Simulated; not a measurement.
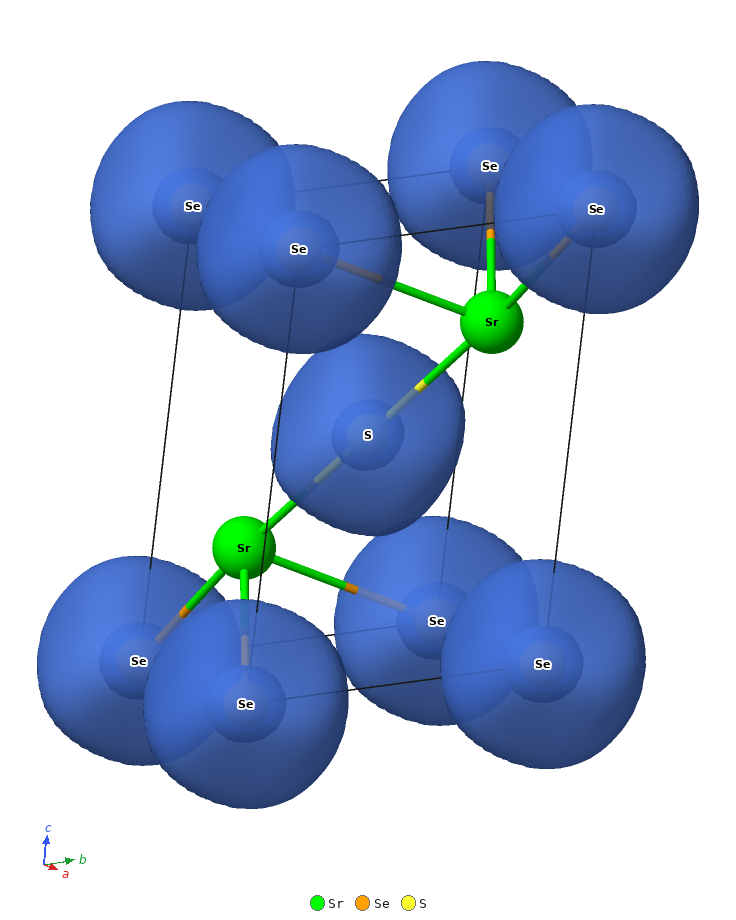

Sr$_{2}$SeS. Isosurface of the ELF at 0.65 (blue), seen slightly off an axis. Only the valence region is drawn (cores and ρ < 0.01 e/Å³ removed). Sticks mark near contacts.

Space group P-1; a structure from a database of computed crystals, not necessarily the ambient phase; changed on purpose from its base cell (mode 4 frozen in at -0.199 Å, strain +e along z and -e/2 along x and y -0.0350); not relaxed (largest force 0.8 eV/Å).

Theory: DFT LDA, scalar-relativistic, plane waves, PAW.

Core electrons are frozen (PAW), and the valence fields are smoothed inside the atomic spheres.

**Describe the localisation domains.**

At this value the surface marks out one region wrapped around S (its valence shell) and one region wrapped around Se (its valence shell), counted in one cell of 4 atoms. Any copies at cell faces, edges or corners count once.

Values along the shortest contacts:
Sr–S (2.83 Å): the ELF peaks at about 0.85 in the valence shell of S, 0.8 Å from its nucleus, and drops to about 0.15 between the two atoms (a closed-shell, largely ionic contact). Sr–Se (2.90 Å): the ELF is about 0.25 at the midpoint and 0.15 at its lowest between the atoms: a largely ionic contact.

**Does the calculation make it a metal, or give it a gap?**

It is gapped, with a Kohn–Sham gap of 2.0 eV on the k-point mesh, an upper bound to the gap of this method.

The LDA single point behind this (4 atoms in its input) took 2.4 min of wall time on one thread of Arm Neoverse N1, with a peak memory of 0.87 GiB. Command: `dft run input.yaml --threads 1 --pin off --max-ram 2048MiB --backend cpu --events-out ev --progress --plain --runs-dir out`. The host was shared, so the time is rough. The program was a development build.
